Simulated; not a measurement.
# Reflectivity of ZnS

Wurtzite-2H (ZnS), hexagonal, space group P6₃mc (No. 186); a = 3.811 Å and c = 6.234 Å. The run used PBEsol, for independent particles, on a mesh of 12 × 12 × 6 k-points with the bands interpolated in between, with Gaussian lines of 0.17 eV full width. The curve follows from the dielectric function for the field across the optic axis.

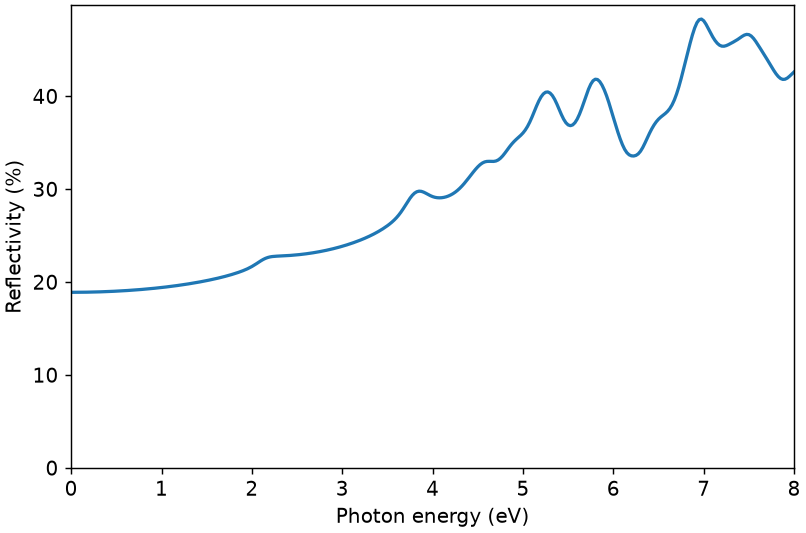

At normal incidence a surface in air reflects 19.4 % of light of 1.0 eV.

Excitons are missing, so measured absorption is stronger near its onset. Local fields are left out too. The gap of PBEsol is as a rule too small: direct transitions that show just above it here may need more energy in the real crystal.

Unless a measurement is named, the values are calculated.

Run time: 53 s on 4 threads of Arm Neoverse V1, shared host (SCF, optical response and bands, PBEsol, ZnS, 4 atoms, k-mesh 7×7×4, cutoff 420 eV, dense mesh 12×12×6).
